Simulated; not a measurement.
# Si: scans of the energy surface, part 3 of 3

This session takes Si and sets out to freeze in mode 7 at growing amplitude and map the energy of atom 1 (Si) over a plane.

DFT PBE, scalar-relativistic, plane waves, PAW. Earlier steps stand in the parts before.

### 22 Point p = -0.225, q = 0.000

File input.yaml:

```yaml
crystal:
  lattice:
    - [0.0, 2.7348811941, 2.7348811941]
    - [2.7348811941, 0.0, 2.7348811941]
    - [2.7348811941, 2.7348811941, 0.0]
  atoms:
    - { symbol: Si, position: [0.5411352421, 0.4588647579, 0.4588647579] }
    - { symbol: Si, position: [0.75, 0.75, 0.75] }
basis:
  ecutwfc: 420
kpoints:
  mp_grid: { grid: [8, 8, 8] }
hamiltonian:
  xc: pbe
scf:
  occupations: { method: gaussian, width: 0.05 }
output:
  forces: true
  stress: true
  eigenvalues: true
  write_density: true
  write_potential: true
  elf: true
  volumetric_format: npy
```

On the command line:

```
dft run input.yaml --threads 2 --pin off --max-ram 5120MiB --backend cpu --events-out ev --progress --plain --runs-dir out
```

The log of the run, shortened:

```text
[...]
SCF converged after 6 iterations
Free energy (F): -1271.300495 eV
[...]
E sigma→0 (E₀):  -1271.300428 eV
Entropy (-TS):   -0.000135 eV (-0.067 meV/atom)
Fermi energy:    6.442296 eV
[...]
--- Forces (eV/Å), atoms counted from 1 ---
  atom   1  Si     2.65750433    -0.00000000     0.00000000
  atom   2  Si    -2.65750433     0.00000000    -0.00000000
[...]
--- Stress (GPa, compression-positive) ---
       -0.629947      -0.000000      -0.000000
        0.000000       2.663977      -8.915658
       -0.000000      -8.915658       2.663977
  P = ⅓ Tr σ = 1.5660 GPa (15.660 kbar)
--- Band table (eV; the first three rows and the last of 95) ---
  k-point 0: bands = ["-5.8717", "4.9517", "6.1162", "7.0511", "7.9092", "8.3730", "9.0477", "9.1552"]
[...]
```

It took 1.8 s on 2 threads of Intel Xeon at 2.70GHz, shared host; peak memory 0.35 GiB.

The maps below are laid out on this run's own conventional cell (a, b, c = 3.868, 3.868, 5.470 Å).

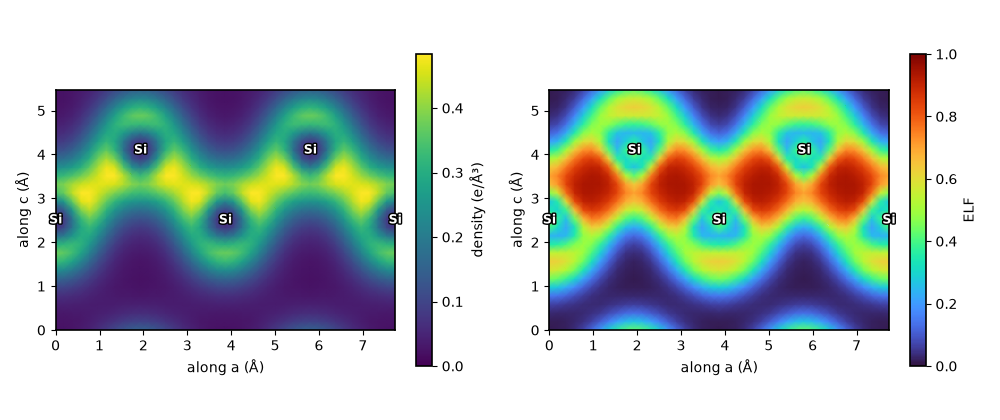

Density (left) and ELF (right) in a lattice plane of the grid's cell (edges 3.87 and 5.47 Å, at 0.000 of the third edge), which holds Si. Only atoms in the plane are labelled. Both are smooth fields of the valence electrons: close to the nuclei they are not physical.

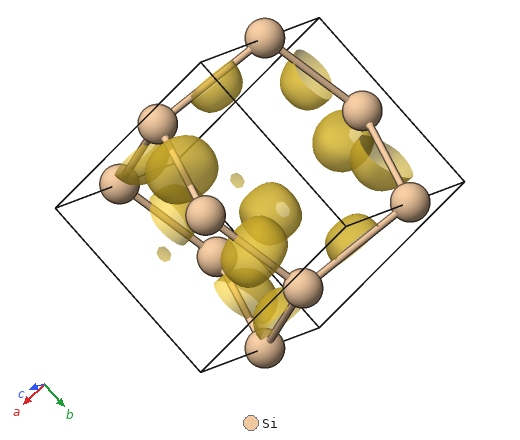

Surface of ELF = 0.85, drawn in one cell.

Maxima of ELF outside the ion cores: 0.96 on the Si–Si line, 1.1 Å from Si.

### 23 A further run, with the input changed

input.yaml, as its differences from that of step 22:

```diff
@@ -8,2 +8,3 @@
     - { symbol: Si, position: [0.75, 0.75, 0.75] }
+  symmetry: { detect: false }
 basis:
@@ -16,9 +17,7 @@
   occupations: { method: gaussian, width: 0.05 }
+  initial_density: { chi_scale: 0.0 }
+  convergence: { dr2_threshold: 0.0001 }
 output:
   forces: true
+  eigenvalues: true
   stress: true
-  eigenvalues: true
-  write_density: true
-  write_potential: true
-  elf: true
-  volumetric_format: npy
```

On the command line:

```
dft run input.yaml --threads 2 --pin off --max-ram 5120MiB --backend cpu --events-out ev --progress --plain --runs-dir out
```

The log of the run, shortened:

```text
Warning: scf.convergence.dr2_threshold = 1e-4 eV is looser than this run's default, which is 1e-7 eV or tighter. The error in the forces grows as the threshold's square root, so leave the key out unless less accurate forces are enough
Warning: output.stress: scf.convergence.dr2_threshold = 1e-4 eV is looser than the 2e-10 eV advised for a printed stress (1e-10 eV for each atom of the cell: 2). What an SCF threshold leaves in a stress goes as its square root, and in the free energy as the threshold itself, and one [...]
Warning: RAYON_NUM_THREADS=2 ignored (pool sized by the plan → 2); use --threads N
[...]
[... 1 set-up line as earlier in the session ...]
[...]
SCF converged after 5 iterations
Free energy (F): -1271.300495 eV
[...]
E sigma→0 (E₀):  -1271.300426 eV
Entropy (-TS):   -0.000136 eV (-0.068 meV/atom)
Fermi energy:    6.441515 eV
[...]
--- Forces (eV/Å), atoms counted from 1 ---
  atom   1  Si     2.65770951     0.00000047    -0.00000164
  atom   2  Si    -2.65771471     0.00000003     0.00000134
[...]
--- Stress (GPa, compression-positive) ---
       -0.629654       0.000034       0.000011
        0.000034       2.665968      -8.919200
        0.000011      -8.919200       2.665968
  P = ⅓ Tr σ = 1.5674 GPa (15.674 kbar)
--- Band table (eV; the first three rows and the last of 260) ---
  k-point 0: bands = ["-5.8724", "4.9512", "6.1152", "7.0498", "7.9090", "8.3729", "9.0466", "9.1546"]
[...]
```

It took 4.5 s on 2 threads of Intel Xeon at 2.70GHz, shared host; peak memory 0.41 GiB.

### 24 A look at that input

This run ends as converged, with warnings (force scf threshold loose, stress scf threshold loose). Its log warns: «scf.convergence.dr2_threshold = 1e-4 eV is looser than this run's default, which is 1e-7 eV or tighter. The error in the forces grows as the threshold's square root ...»

The suspect setting: scf.convergence.dr2_threshold is 0.0001. The tolerance lets an unconverged density pass as converged.

The way back: delete scf.convergence.dr2_threshold (the default then holds).

```tsv
run	ending	energy change	pressure (GPa)	gap (eV)	force (eV/Å)	cycles	time
step 22	converged	0	1.6	0.00	2.66	6	1.8 s
altered	converged	0.0 meV/atom	1.6	0.00	2.66	5	4.5 s
```

Same state: the changed use of symmetry, start and convergence setting leaves the energy within 0.5 meV/atom.

### 25 p = -0.225, q = -0.225

input.yaml, as its differences from that of step 22:

```diff
@@ -6,3 +6,3 @@
   atoms:
-    - { symbol: Si, position: [0.5411352421, 0.4588647579, 0.4588647579] }
+    - { symbol: Si, position: [0.5, 0.4177295158, 0.5] }
     - { symbol: Si, position: [0.75, 0.75, 0.75] }
@@ -20,5 +20 @@
   eigenvalues: true
-  write_density: true
-  write_potential: true
-  elf: true
-  volumetric_format: npy
```

On the command line:

```
dft run input.yaml --threads 2 --pin off --max-ram 5120MiB --backend cpu --events-out ev --progress --plain --runs-dir out
```

The log of the run, shortened:

```text
[...]
SCF converged after 6 iterations
Free energy (F): -1270.978302 eV
[...]
E sigma→0 (E₀):  -1270.978068 eV
Entropy (-TS):   -0.000469 eV (-0.235 meV/atom)
Fermi energy:    6.334949 eV
[...]
--- Forces (eV/Å), atoms counted from 1 ---
  atom   1  Si     2.78621952    -1.79954158     2.78621952
  atom   2  Si    -2.78621952     1.79954158    -2.78621952
[...]
--- Stress (GPa, compression-positive) ---
        2.068074      -9.259823       4.134088
       -9.259823       5.922522      -9.259823
        4.134088      -9.259823       2.068074
  P = ⅓ Tr σ = 3.3529 GPa (33.529 kbar)
--- Band table (eV; the first three rows and the last of 150) ---
  k-point 0: bands = ["-5.9296", "4.6129", "6.1041", "7.5169", "7.6320", "8.1794", "8.9676", "9.4188"]
[...]
```

Wall time 2.4 s (2 threads of Intel Xeon at 2.70GHz, shared host); peak memory 0.36 GiB.

### 26 The same system, input altered

File input.yaml:

```yaml
crystal:
  lattice:
    - [0.0, 5.16817637, 5.16817637]
    - [5.16817637, 0.0, 5.16817637]
    - [5.16817637, 5.16817637, 0.0]
  atoms:
    - { symbol: Si, position: [0.5, 0.4177295158, 0.5] }
    - { symbol: Si, position: [0.75, 0.75, 0.75] }
basis:
  ecutwfc: 420
kpoints:
  mp_grid: { grid: [8, 8, 8] }
hamiltonian:
  xc: pbe
scf:
  occupations: { method: gaussian, width: 0.05 }
  max_iter: 100
output:
  forces: true
  eigenvalues: true
  stress: true
```

On the command line:

```
dft run input.yaml --threads 2 --pin off --max-ram 5120MiB --backend cpu --events-out ev --progress --plain --runs-dir out
```

The log of the run, shortened:

```text
Warning: RAYON_NUM_THREADS=2 ignored (pool sized by the plan → 2); use --threads N
[...]
[... 3 set-up lines as earlier in the session ...]
[...]
Crystal: 2 atoms, lattice volume = 276.084 Å³
Basis set: ecut = 420 eV, 5329 PW (Γ), exchange–correlation on 100×100×100 points (8 copies of the dense FFT grid, shifted against one another)
[...]
--- Forces (eV/Å), atoms counted from 1 ---
  atom   1  Si    -0.29030230     0.21816207    -0.29030230
  atom   2  Si     0.29030230    -0.21816207     0.29030230
[...]
--- Stress (GPa, compression-positive) ---
       -1.673419       0.776097      -0.116641
        0.776097      -1.928397       0.776097
       -0.116641       0.776097      -1.673419
  P = ⅓ Tr σ = -1.7584 GPa (-17.584 kbar)
--- Band table (eV; the first three rows and the last of 150) ---
  k-point 0: bands = ["-9.5326", "-8.9811", "-3.0456", "-2.7346", "-2.5300", "-2.4643", "-2.1832", "-1.6608"]
[...]
```

It took 16 s on 2 threads of Intel Xeon at 2.70GHz, shared host; peak memory 0.72 GiB.

### 27 Can this result be trusted?

The program finished normally. That alone doesn't make the input a sound one.

Lengths in bohr were typed where ångström are read, so every distance is 1.89 times too long and the bonds are broken. The shortest distance in the input is 4.00 Å, between atoms 1 (Si) and 2 (Si).

What to do: divide the lengths by 1.8897.

```tsv
run	ending	energy change	pressure (GPa)	gap (eV)	force (eV/Å)	cycles	time
step 25	converged	0	3.4	0.00	4.33	6	2.4 s
altered	converged	+3.97 eV/atom	-1.8	0.00	0.46	7	16 s
```

Changing the structure moves the energy by +3.97 eV/atom, and the pressure goes from 3.4 to -1.8 GPa and the largest force goes from 4.33 to 0.46 eV/Å. Cost: 7 SCF cycles against 6, 16 s against 2.4 s.

### 28 The scan collected

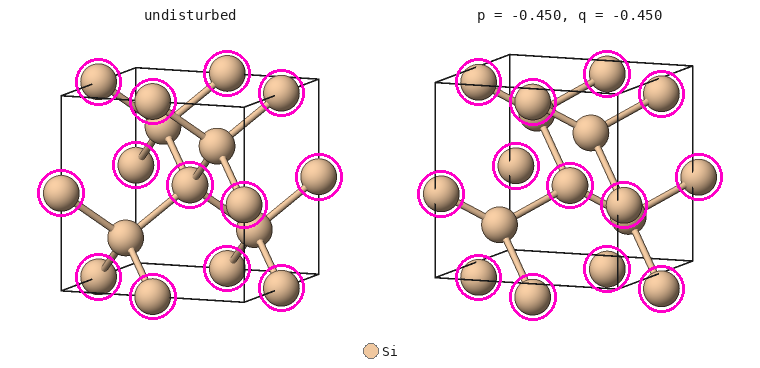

The undisturbed cell and the costliest point of the scan, at one scale, with neighbouring cells. Atom 1 and its images are ringed.

Energy above the undisturbed cell in eV/cell; points alike by symmetry are filled in, and a dash was not computed:

```
 p \ q  -0.450  -0.225  0.000  0.225  0.450
-0.450   2.530   1.515  1.158  1.515  2.530
-0.225   1.515   0.638  0.316  0.638  1.515
 0.000   1.158   0.316  0.000  0.316  1.158
 0.225   1.515   0.638  0.316  0.638  1.515
 0.450   2.530   1.515  1.158  1.515  2.530
```

Pressure in GPa:

```csv
p \ q,-0.450,-0.225,0.000,0.225,0.450
-0.450,15.6,8.5,6.1,8.5,15.6
-0.225,8.5,3.4,1.6,3.4,8.5
0.000,6.1,1.6,0.0,1.6,6.1
0.225,8.5,3.4,1.6,3.4,8.5
0.450,15.6,8.5,6.1,8.5,15.6
```

Gap on the mesh in eV:

```
 p \ q  -0.450  -0.225  0.000  0.225  0.450
-0.450    0.00    0.00   0.00   0.00   0.00
-0.225    0.00    0.00   0.00   0.00   0.00
 0.000    0.00    0.00   0.65   0.00   0.00
 0.225    0.00    0.00   0.00   0.00   0.00
 0.450    0.00    0.00   0.00   0.00   0.00
```

Where the gap reads zero, the mesh chosen for the insulator is on the coarse side.

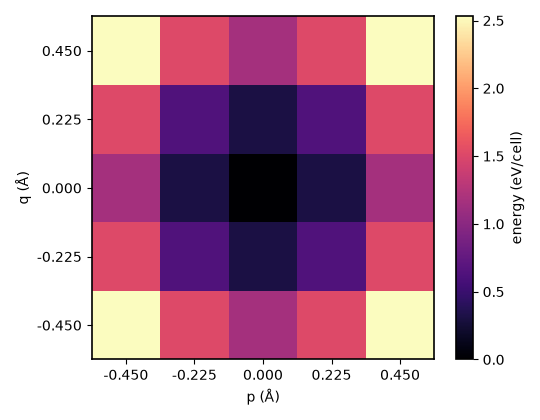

The energy map; blank cells were not computed.

### 29 Summary of results

What follows sums up all 3 parts.

```
                                                                                                        quantity                                                           value
                                                            harmonic wavenumber of the mode (frozen normal mode)                                                        399 cm⁻¹
                                         the same from the force at an amplitude of 0.025 Å (frozen normal mode)                                                        400 cm⁻¹
                                                                     highest point (one atom moved over a plane)                      2.530 eV/cell at (p, q) = (-0.450, -0.450)
                                                 lowest point away from the origin (one atom moved over a plane)                                0.316 eV/cell at (-0.225, 0.000)
                                 step 5, run with mp_grid.grid [18, 18, 12], dispersion d3bjatm (against step 4)  -310.5 meV/atom; the largest force goes from 7.37 to 7.32 eV/Å
                              step 11, run with basis.precision f64, eigensolver.kind davidson (against step 10)                                                    0.0 meV/atom
step 14, run with symmetry.detect false, mp_grid.shift [0.5, 0.5, 0.5], lower_state_search off (against step 13)    -0.1 meV/atom; the gap on the mesh goes from 0.62 to 0.67 eV
                                         step 20, run with ecutwfc 300 eV, preconditioner ldos (against step 19)                                                  +17.2 meV/atom
                  step 23, run with symmetry.detect false, chi_scale 0.0, dr2_threshold 0.0001 (against step 22)                                         converged, 5 SCF cycles
                                                        step 26, run with an altered structure (against step 25)                     converged, 7 SCF cycles; not a sound result
```

What this shows: Frozen normal mode: the force at the smallest amplitude gives 400 cm⁻¹ against 399 cm⁻¹ from the phonon run, so the curve is close to a parabola there. No sampled point lies below the undisturbed cell. The gap on the mesh stays between 0.16 and 0.63 eV. One atom moved over a plane: the undisturbed cell is the lowest computed point. Read as harmonic, the points at ±0.225 Å give force constants of 12.48 eV/Å² along p and 12.48 eV/Å² along q, so the site is nearly isotropic in this plane. The gap on the mesh runs from 0.00 to 0.65 eV over the map.
